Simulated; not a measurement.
**Dielectric response of GaP (110) films**

Wanted: ε of zincblende GaP (110) by finite fields on slabs, and the band edges against the vacuum where run.

Calculated with an electronic-structure code; plane-wave DFT, PBE, built-in PAW, in the first sound run; inputs show where later runs differ.

**Measured values to reproduce.**

“Temperature dependence of the optical phonon reflection band in GaP” (2021, arxiv:2105.06662) quotes from earlier work for GaP, zinc blende (literature value (Refs. 34, 36)): static dielectric constant (static dielectric constant (paper prints symbol eps_inf but compares …) 11.147 [Literature value printed with the symbol eps_inf, but compared with the static constant …].

This is a report of a sequence of runs, with most program output left out.

### Step 1. The starting structure

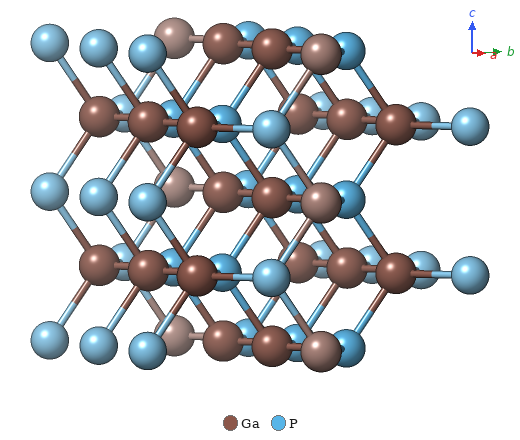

The cell as given, from the side, with the c axis up (gallium brown, phosphorus blue). 2×1×1 cells are drawn. Some periodic images of atoms are drawn too.

The cell holds 10 atoms: 5 Ga and 5 P. Its edges and angles: a = 3.854 Å, b = 5.450 Å, c = 25.707 Å, α = 90.0°, β = 90.0°, γ = 90.0°. It derives from GaP (zincblende GaP). Vacuum lies along c.

### Step 2. Relaxing the film, 10 atoms, units 5

The structure is relaxed first, because levels and dipoles at a surface follow the positions of the outer atoms.

input.yaml

```yaml
crystal:
  lattice:
    - [3.85373196, 0.0, 0.0]
    - [0.0, 5.45, 0.0]
    - [0.0, 0.0, 25.7074639149]
  atoms:
    - { symbol: Ga, position: [0.5, 0.5, 0.3500928769] }
    - { symbol: P, position: [0.0, 0.75, 0.3500928769] }
    - { symbol: Ga, position: [0.0, 0.0, 0.4250464385] }
    - { symbol: P, position: [0.5, 0.25, 0.4250464385] }
    - { symbol: Ga, position: [0.5, 0.5, 0.5] }
    - { symbol: P, position: [0.0, 0.75, 0.5] }
    - { symbol: Ga, position: [0.0, 0.0, 0.5749535615] }
    - { symbol: P, position: [0.5, 0.25, 0.5749535615] }
    - { symbol: Ga, position: [0.5, 0.5, 0.6499071231] }
    - { symbol: P, position: [0.0, 0.75, 0.6499071231] }
kpoints:
  mp_grid: { grid: [8, 6, 1] }
hamiltonian:
  xc: pbe
scf:
  occupations: { method: fixed }
  convergence: { dr2_threshold: 1.0e-09 }
efield:
  axis: 3
  dipole_correction: true
  ramp_position: 0.97
  ramp_width: 0.06
relax:
  f_tol: 0.003
  max_steps: 100
output:
  write_potential: true
  write_density: true
  volumetric_format: npy
```

Command:

```
$ dft run input.yaml --threads 4 --pin off --max-ram 8192MiB --backend cpu --events-out ev --progress --plain --runs-dir out
```

Elapsed: 83 s, on 4 threads of Arm Neoverse V2, shared host; peak memory 1.2 GiB; 5.4 min of CPU time.

Relaxation path:

```csv
step,energy less that of the first step (eV),largest force component (eV/Å)
1,0.0000,1.5293
2,-1.0365,0.8485
3,-1.3768,0.3232
4,-1.3835,0.2941
5,-1.4030,0.0218
6,-1.4032,0.0017
```

The run keeps the 2 symmetry operations that it works with, so distortions that break them were not tested.

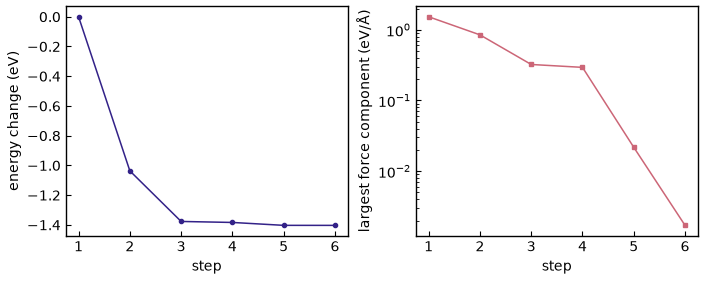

Energy and largest force along the relaxation.

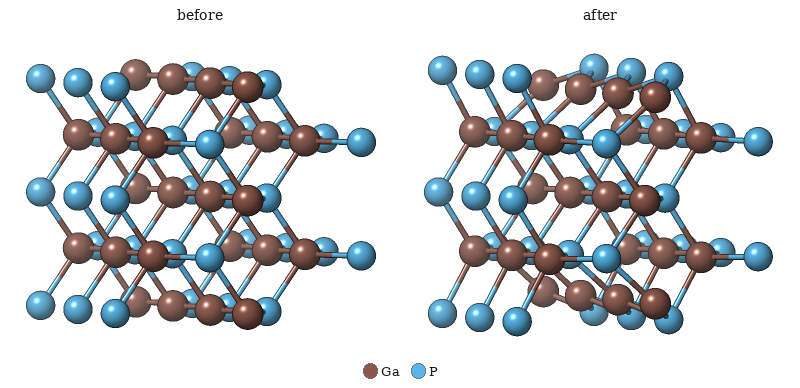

The structure before and after the relaxation, drawn at the same scale.

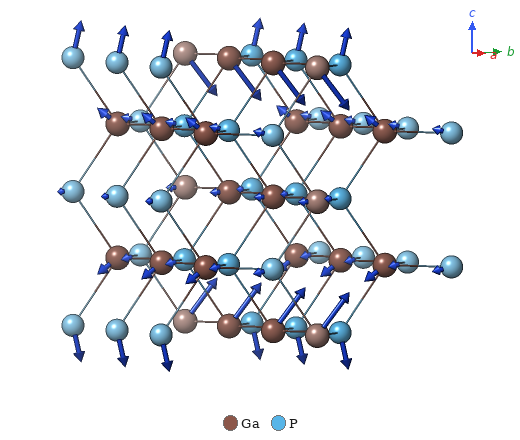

Displacements in the relaxation, exaggerated; the longest in the cell stands for 0.44 Å. 2×1×1 cells are drawn. Some periodic images of atoms are drawn too.

The atoms that moved most (Å):

```csv
atom,dx,dy,dz,length
Ga1,0.000,0.274,0.347,0.442
Ga9,0.000,0.274,-0.347,0.442
P2,0.000,0.065,-0.276,0.284
P10,0.000,0.065,0.276,0.284
Ga7,0.000,-0.135,0.102,0.169
Ga3,0.000,-0.135,-0.102,0.169
P8,0.000,-0.115,0.026,0.118
P4,0.000,-0.115,-0.026,0.118
```

Numbers from this step:

```
gap on the k-mesh             : 0.9722 eV
dipole along the normal       : 1.66e-5 e·Å
ionisation energy, upper face : 5.257 eV
electron affinity, upper face : 4.285 eV
```

Running mean over 1.927 Å of the planar mean; the ramp of the sawtooth is left out. The electron's electrostatic potential energy less the highest filled level by z:

```csv
z (Å),electron's electrostatic potential energy less the highest filled level (eV)
3,5.26
4,5.26
5,5.26
6,5.23
7,4.75
8,0.835
9,-2.79
10,-3.75
11,-3.85
12,-3.30
13,-3.42
14,-3.35
15,-4.13
16,-3.50
17,-2.11
18,2.41
19,5.03
20,5.24
21,5.26
22,5.26
```

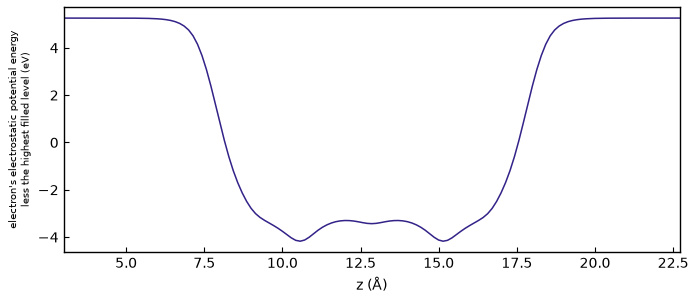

Electron's electrostatic potential energy less the highest filled level against z.

The relaxation took 6 steps and lowered the energy by 1.4 eV; the largest force on the free atoms ends at 0.0017 eV/Å.

The gap is 0.97 eV, with the valence edge 5.26 eV and the conduction edge 4.28 eV under the upper vacuum level.

### Step 3. Single point on the relaxed film, 10 atoms, units 5

The film was relaxed beforehand; a single point on the relaxed positions gives its levels and potential.

input.yaml, the sections that differ from step 2:

```yaml
crystal:
  lattice:
    - [3.85373196, 0.0, 0.0]
    - [0.0, 5.45, 0.0]
    - [0.0, 0.0, 25.7074639149]
  atoms:
    - { symbol: Ga, position: [0.5, 0.5501887195, 0.3635895272] }
    - { symbol: P, position: [0.0, 0.7619574092, 0.3393379448] }
    - { symbol: Ga, position: [0.0, -0.0247747276, 0.4210707259] }
    - { symbol: P, position: [0.5, 0.2289459089, 0.4240515638] }
    - { symbol: Ga, position: [0.5, 0.4808343757, 0.5000000005] }
    - { symbol: P, position: [0.0, 0.7365310939, 0.500000001] }
    - { symbol: Ga, position: [0.0, -0.0247747463, 0.5789292718] }
    - { symbol: P, position: [0.5, 0.2289458903, 0.5759484386] }
    - { symbol: Ga, position: [0.5, 0.5501886936, 0.6364104724] }
    - { symbol: P, position: [0.0, 0.7619573827, 0.660662054] }
output:
  eigenvalues: true
  write_potential: true
  write_density: true
  volumetric_format: npy
# kpoints, hamiltonian, scf, efield: as in step 2
# relax: removed
```

It took 21 s on 4 threads; peak memory 1.3 GiB; 80 s of CPU time.

Numbers from this step:

```
dipole along the normal : -2.77e-6 e·Å
```

Running mean over 1.927 Å of the planar mean; the ramp of the sawtooth is left out. The electron's electrostatic potential energy less the highest filled level by z:

```csv
z (Å),electron's electrostatic potential energy less the highest filled level (eV)
3,5.26
4,5.26
5,5.26
6,5.23
7,4.75
8,0.835
9,-2.79
10,-3.75
11,-3.85
12,-3.30
13,-3.42
14,-3.35
15,-4.13
16,-3.50
17,-2.11
18,2.41
19,5.03
20,5.24
21,5.26
22,5.26
```

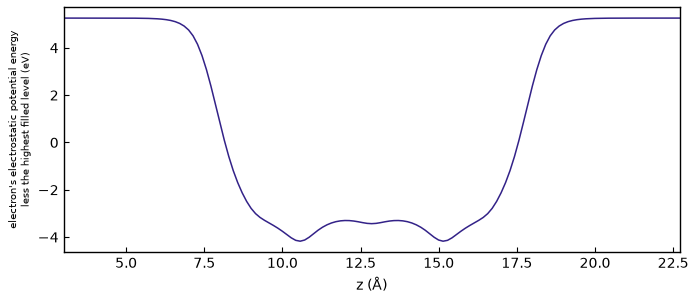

Electron's electrostatic potential energy less the highest filled level, plotted against z.

The gap is 0.97 eV, with the valence edge 5.26 eV and the conduction edge 4.28 eV under the upper vacuum level.

### Step 4. Single point, 10 atoms, units 5, field 0.05 V/Å

A sawtooth potential applies the field, turning back in the middle of the vacuum. With the dipole correction the typed value is the field outside the slab. The induced dipole is small, so the SCF threshold is tight.

input.yaml: that of step 3 with these lines changed.

```diff
@@ -22,3 +22,3 @@
   occupations: { method: fixed }
-  convergence: { dr2_threshold: 1.0e-09 }
+  convergence: { dr2_threshold: 1.0e-10 }
 efield:
@@ -28,4 +28,4 @@
   ramp_width: 0.06
+  amplitude: 0.05
 output:
-  eigenvalues: true
   write_potential: true
```

The job ended after 22 s (4 threads; peak memory 1.3 GiB).

This step gave:

```yaml
gap_on_the_k_mesh: 0.9715 eV
dipole_along_the_normal: 0.05564 e·Å
```

The dipole is 0.0556 e·Å, and the gap on the mesh 0.972 eV.

### Step 5. Single point, 10 atoms, units 5, field -0.05 V/Å

input.yaml: that of step 4 with these lines changed.

```diff
@@ -28,3 +28,3 @@
   ramp_width: 0.06
-  amplitude: 0.05
+  amplitude: -0.05
 output:
```

Wall time 22 s (4 threads); peak memory 1.3 GiB.

The dipole is -0.0556 e·Å, and the gap on the mesh 0.972 eV.

### Step 6. Response with the atoms held, 10 atoms, units 5

This step: plane-wave DFT, PBE, built-in PAW; response to a field along the normal, atoms held.

The two fields give this film's response with the atoms held: the electronic part.

This step gave:

```yaml
equivalent_conductor_thickness_p_eps_0ae: 9.588 Å
distance_between_the_outer_atoms: 8.260 Å
thickness: 9.634 Å
inner_field_over_outer_field: 0.08512
local_eps_in_the_middle: 11.75
```

Local field over the applied field, running mean. From the potentials at -0.05 and 0.05 V/Å; running mean over 1.927 Å, taken twice. Local field over applied field against z:

```csv
z (Å),local field over applied field
4,0.999
5,0.991
6,0.939
7,0.751
8,0.432
9,0.169
10,0.0800
11,0.0835
12,0.0863
13,0.0844
14,0.0871
15,0.0804
16,0.0899
17,0.228
18,0.530
19,0.824
20,0.964
21,0.995
```

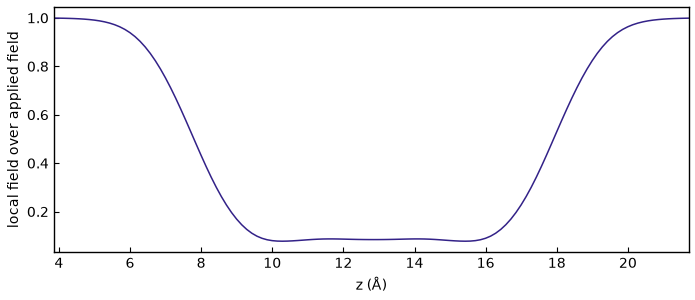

Local field over applied field, plotted against z.

The induced electron density oscillates, so the rows of the table below give means over windows of 2 Å about each position, cut where the curve ends. Its maxima inside the range that stand out by 2 % of the span (Å: e/Å³ per V/Å): 7.7: 0.00307, 9.3: 9.2e-4, 11.6: 6.1e-4, 13.4: 5.1e-4, 15.4: 7.3e-4, 16.9: -7.3e-4. Its minima: 8.9: 7.3e-4, 10.3: -7.3e-4, 12.3: -5.1e-4, 14.1: -6.1e-4, 16.4: -9.2e-4, 18.0: -0.00307.

Electrons, planar mean, per unit field. Induced electron density against z; means over each step:

```csv
z (Å),induced electron density (e/Å³ per V/Å)
4.86,4.6e-5
6.86,0.00146
8.86,0.00118
10.86,-9.3e-5
12.86,-5.2e-7
14.86,9.4e-5
16.86,-0.00119
18.86,-0.00146
20.86,-4.9e-5
```

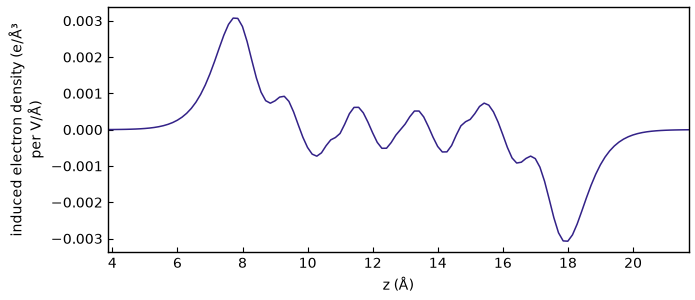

Induced electron density, plotted against z.

By hand: between -0.05 and 0.05 V/Å the dipole changes by 0.1113 e·Å, a slope of 1.113 e·Å²/V. A perfect conductor of thickness t has p = ε₀AEt, so t = 180.95 × 1.113 / 21.003 = 9.59 Å (e/ε₀ = 180.95 V·Å, A in Å²).

The induced dipole is that of a conductor 9.59 Å thick.

### Step 7. Field on, atoms free, 10 atoms, field 0.05 V/Å

This step: plane-wave DFT, PBE, built-in PAW.

Now the atoms may follow the field. A weak field makes forces of meV/Å to tens of meV/Å, so the force tolerance is set well below the usual one.

input.yaml: that of step 5 with these lines changed.

```diff
@@ -28,3 +28,6 @@
   ramp_width: 0.06
-  amplitude: -0.05
+  amplitude: 0.05
+relax:
+  f_tol: 0.0006
+  max_steps: 70
 output:
```

Run time: 42 s. Hardware: 4 threads; peak memory 1.2 GiB.

No atom moved by 0.005 Å in the relaxation.

Numbers from this step:

| Item | Value |
| --- | --- |
| gap on the k-mesh | 0.9712 eV |
| dipole along the normal | 0.05657 e·Å |

The relaxation took 3 steps and lowered the energy by 2.4e-5 eV; the largest force on the free atoms ends at 3.3e-4 eV/Å.

The dipole is 0.0566 e·Å, and the gap on the mesh 0.971 eV.

### Step 8. Relaxing in the field, 10 atoms, field -0.05 V/Å

The opposite sign, again from the field-free geometry; the difference of the two cancels what relaxes without a field.

input.yaml: that of step 7 with these lines changed.

```diff
@@ -28,3 +28,3 @@
   ramp_width: 0.06
-  amplitude: 0.05
+  amplitude: -0.05
 relax:
```

Run time: 41 s. Hardware: 4 threads; peak memory 1.2 GiB; 2.7 min of CPU time.

No atom moved by 0.005 Å in the relaxation.

The relaxation took 3 steps and lowered the energy by 2.4e-5 eV; the largest force on the free atoms ends at 3.3e-4 eV/Å.

The dipole is -0.0566 e·Å, and the gap on the mesh 0.971 eV.

### Step 9. Response with the atoms relaxed, 10 atoms, units 5

This step: plane-wave DFT, PBE, built-in PAW; response to a field along the normal, atoms relaxed.

The two relaxed runs give the static response.

Numbers from this step:

- equivalent conductor thickness p/(ε₀AE): 9.748 Å
- distance between the outer atoms: 8.261 Å
- inner field over outer field: 0.08518
- local ε in the middle: 11.74

Local field over the applied field, running mean. From the potentials at -0.05 and 0.05 V/Å; running mean over 1.927 Å, taken twice. The local field over applied field by z:

```csv
z (Å),local field over applied field
4,0.999
5,0.991
6,0.934
7,0.742
8,0.443
9,0.166
10,0.0411
11,0.0500
12,0.0779
13,0.0930
14,0.0772
15,0.0399
16,0.0544
17,0.240
18,0.537
19,0.811
20,0.961
21,0.995
```

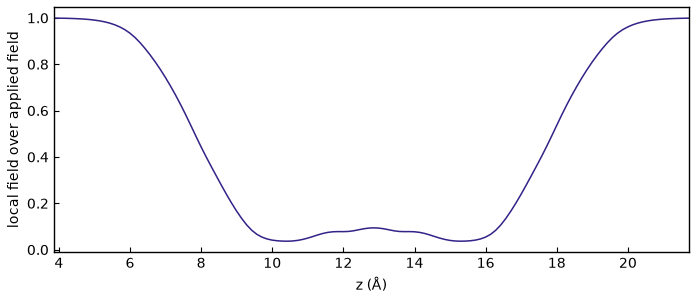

Local field over applied field, plotted against z.

The induced dipole is that of a conductor 9.75 Å thick.

### Step 10. Relaxing the film, 16 atoms, units 8

This step: plane-wave DFT, PBE, built-in PAW.

System of this step: GaP (110), 8 units. The cell holds 16 atoms: 8 Ga and 8 P. Cell: a = 3.854 Å, b = 5.450 Å, c = 31.488 Å, α = 90.0°, β = 90.0°, γ = 90.0°. It derives from GaP (zincblende GaP). Vacuum lies along c.

The next thickness, treated alike, so that differences show the interior and the faces cancel.

input.yaml

```yaml
crystal:
  lattice:
    - [3.85373196, 0.0, 0.0]
    - [0.0, 5.45, 0.0]
    - [0.0, 0.0, 31.4880618511]
  atoms:
    - { symbol: Ga, position: [0.5, 0.5, 0.2858226093] }
    - { symbol: P, position: [0.0, 0.75, 0.2858226093] }
    - { symbol: Ga, position: [0.0, 0.0, 0.3470161495] }
    - { symbol: P, position: [0.5, 0.25, 0.3470161495] }
    - { symbol: Ga, position: [0.5, 0.5, 0.4082096897] }
    - { symbol: P, position: [0.0, 0.75, 0.4082096897] }
    - { symbol: Ga, position: [0.0, 0.0, 0.4694032299] }
    - { symbol: P, position: [0.5, 0.25, 0.4694032299] }
    - { symbol: Ga, position: [0.5, 0.5, 0.5305967701] }
    - { symbol: P, position: [0.0, 0.75, 0.5305967701] }
    - { symbol: Ga, position: [0.0, 0.0, 0.5917903103] }
    - { symbol: P, position: [0.5, 0.25, 0.5917903103] }
    - { symbol: Ga, position: [0.5, 0.5, 0.6529838505] }
    - { symbol: P, position: [0.0, 0.75, 0.6529838505] }
    - { symbol: Ga, position: [0.0, 0.0, 0.7141773907] }
    - { symbol: P, position: [0.5, 0.25, 0.7141773907] }
kpoints:
  mp_grid: { grid: [8, 6, 1] }
hamiltonian:
  xc: pbe
scf:
  occupations: { method: fixed }
  convergence: { dr2_threshold: 1.0e-09 }
efield:
  axis: 3
  dipole_correction: true
  ramp_position: 0.97
  ramp_width: 0.06
relax:
  f_tol: 0.003
  max_steps: 100
output:
  write_potential: true
  write_density: true
  volumetric_format: npy
```

Run time: 3.3 min. Hardware: 4 threads; peak memory 1.8 GiB.

The steps of the relaxation:

```csv
step,energy less that of the first step (eV),largest force component (eV/Å)
1,0.0000,1.4772
2,-0.9901,0.8377
3,-1.3554,0.2461
4,-1.3860,0.2183
5,-1.3936,0.0222
6,-1.3937,0.0034
7,-1.3937,0.0008
```

Forces are held to the 2 operations that the run works with; a distortion that breaks them can't arise in this run.

The atoms that moved most (Å):

```csv
atom,dx,dy,dz,length
Ga1,0.000,0.310,0.309,0.438
Ga15,0.000,0.310,-0.309,0.438
P2,0.000,0.097,-0.329,0.343
P16,0.000,0.097,0.329,0.343
Ga3,0.000,-0.090,-0.166,0.189
Ga13,0.000,-0.090,0.166,0.189
P14,0.000,-0.073,0.055,0.091
P4,0.000,-0.073,-0.055,0.091
```

Final coordinates:

```cif
data_structure
_symmetry_space_group_name_H-M 'P 1'
_symmetry_Int_Tables_number 1
_cell_length_a 3.8537
_cell_length_b 5.4500
_cell_length_c 31.4881
_cell_angle_alpha 90.000
_cell_angle_beta 90.000
_cell_angle_gamma 90.000
_cell_volume 661.34
loop_
_atom_site_label
_atom_site_type_symbol
_atom_site_fract_x
_atom_site_fract_y
_atom_site_fract_z
_atom_site_occupancy
Ga1 Ga 0.50000 0.55693 0.29563 1
P2 P 0.00000 0.76780 0.27537 1
Ga3 Ga 0.00000 0.98351 0.34175 1
P4 P 0.50000 0.23669 0.34527 1
Ga5 Ga 0.50000 0.48783 0.40772 1
P6 P 0.00000 0.74158 0.40581 1
Ga7 Ga 0.00000 0.98673 0.46825 1
P8 P 0.50000 0.23894 0.46948 1
Ga9 Ga 0.50000 0.48673 0.53175 1
P10 P 0.00000 0.73894 0.53052 1
Ga11 Ga 0.00000 0.98783 0.59228 1
P12 P 0.50000 0.24158 0.59419 1
Ga13 Ga 0.50000 0.48351 0.65825 1
P14 P 0.00000 0.73669 0.65473 1
Ga15 Ga 0.00000 0.05693 0.70437 1
P16 P 0.50000 0.26780 0.72463 1
```

The relaxation took 7 steps and lowered the energy by 1.4 eV; the largest force on the free atoms ends at 8.4e-4 eV/Å.

The gap is 1.10 eV, with the valence edge 5.23 eV and the conduction edge 4.13 eV under the upper vacuum level.

### Step 11. Single point on the relaxed film, 16 atoms, units 8

input.yaml

```yaml
crystal:
  lattice:
    - [3.85373196, 0.0, 0.0]
    - [0.0, 5.45, 0.0]
    - [0.0, 0.0, 31.4880618511]
  atoms:
    - { symbol: Ga, position: [0.5, 0.5569301825, 0.2956298501] }
    - { symbol: P, position: [0.0, 0.7677959492, 0.2753658881] }
    - { symbol: Ga, position: [0.0, -0.0164902981, 0.3417495364] }
    - { symbol: P, position: [0.5, 0.2366900149, 0.3452733139] }
    - { symbol: Ga, position: [0.5, 0.4878326305, 0.4077191595] }
    - { symbol: P, position: [0.0, 0.7415788355, 0.405806473] }
    - { symbol: Ga, position: [0.0, -0.0132721668, 0.4682514044] }
    - { symbol: P, position: [0.5, 0.2389351961, 0.4694796695] }
    - { symbol: Ga, position: [0.5, 0.4867278078, 0.5317485842] }
    - { symbol: P, position: [0.0, 0.7389351785, 0.5305203415] }
    - { symbol: Ga, position: [0.0, -0.012167431, 0.592280834] }
    - { symbol: P, position: [0.5, 0.2415787752, 0.594193536] }
    - { symbol: Ga, position: [0.5, 0.4835095763, 0.6582504491] }
    - { symbol: P, position: [0.0, 0.7366899123, 0.6547266985] }
    - { symbol: Ga, position: [0.0, 0.0569300324, 0.7043701524] }
    - { symbol: P, position: [0.5, 0.2677958046, 0.7246341095] }
kpoints:
  mp_grid: { grid: [8, 6, 1] }
hamiltonian:
  xc: pbe
scf:
  occupations: { method: fixed }
  convergence: { dr2_threshold: 1.0e-09 }
efield:
  axis: 3
  dipole_correction: true
  ramp_position: 0.97
  ramp_width: 0.06
output:
  eigenvalues: true
  write_potential: true
  write_density: true
  volumetric_format: npy
  elf: true
```

Run time: 49 s. Hardware: 4 threads; peak memory 2.1 GiB; 3.2 min of CPU time.

The gap is 1.10 eV, with the valence edge 5.23 eV and the conduction edge 4.13 eV under the upper vacuum level.

### Step 12. Single point, 16 atoms, units 8, field 0.05 V/Å

input.yaml: that of step 11 with these lines changed.

```diff
@@ -28,3 +28,3 @@
   occupations: { method: fixed }
-  convergence: { dr2_threshold: 1.0e-09 }
+  convergence: { dr2_threshold: 1.0e-10 }
 efield:
@@ -34,4 +34,4 @@
   ramp_width: 0.06
+  amplitude: 0.05
 output:
-  eigenvalues: true
   write_potential: true
@@ -39,2 +39 @@
   volumetric_format: npy
-  elf: true
```

Elapsed: 53 s, on 4 threads; peak memory 2.1 GiB; 3.5 min of CPU time.

The dipole is 0.0866 e·Å, and the gap on the mesh 1.072 eV.

(Continued in part 2 of 3.)

[Logs are printed without paths, hosts, clocks, repeated set-up lines and the standing remarks that a program may print on its own settings, such as how far it seeks lower states.]

[Hosts, paths, dates, database ids (printed as entryN), source tags and the programs' standing remarks are cut or masked in the printed files.]

[Maps of the electrostatic potential energy from the program leave out the sawtooth potential of an applied field or a dipole correction, so their vacuum need not be flat; planar profiles and work functions include it.]
